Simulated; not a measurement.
# The band structure of WS₂, by element

A single layer of WS₂ with a hexagonal cell, 3.1 Å from its lowest to its highest nuclei, a = 3.210 Å in the plane. Calculated with the RPBE functional and spin–orbit coupling (a plane-wave cutoff of 420 eV and 12 × 12 × 1 k-points). The size of the dots shows how much of each state lies on each element, as shares of the weight projected on atoms.

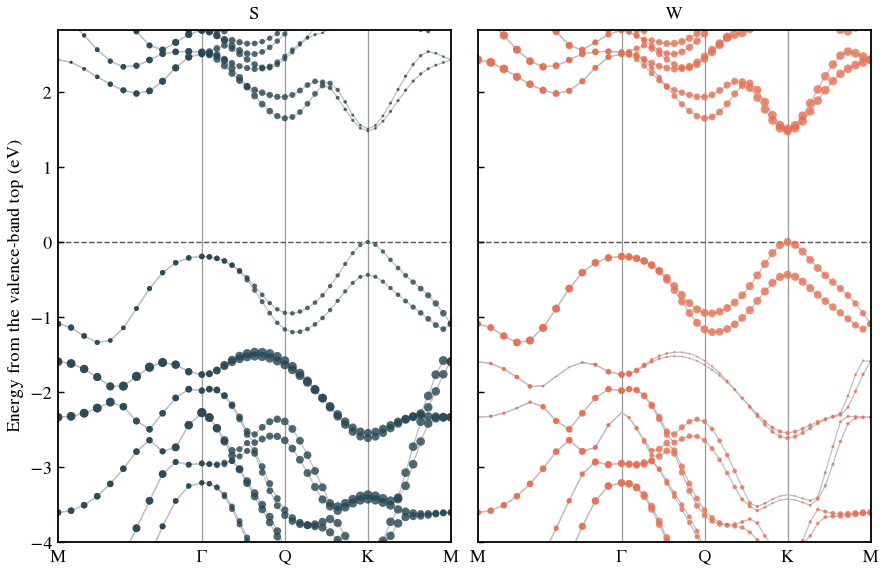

At the valence-band top, at K, 79 % of the weight lies on W and 21 % on S. At the conduction-band bottom, at K, 92 % of the weight lies on W and 8 % on S. Both band edges lie at K on this path. The gap is 1.48 eV and direct on this path, to within 0.01 eV. RPBE as a rule gives too small a gap, so the measured one is probably larger.

Cost of the run (SCF, fields at the nuclei and bands, RPBE, spin-orbit, WS2, 3 atoms, k-mesh 12×12×1, cutoff 420 eV): 46 s of wall time on 4 threads of Arm Neoverse N1, shared host.
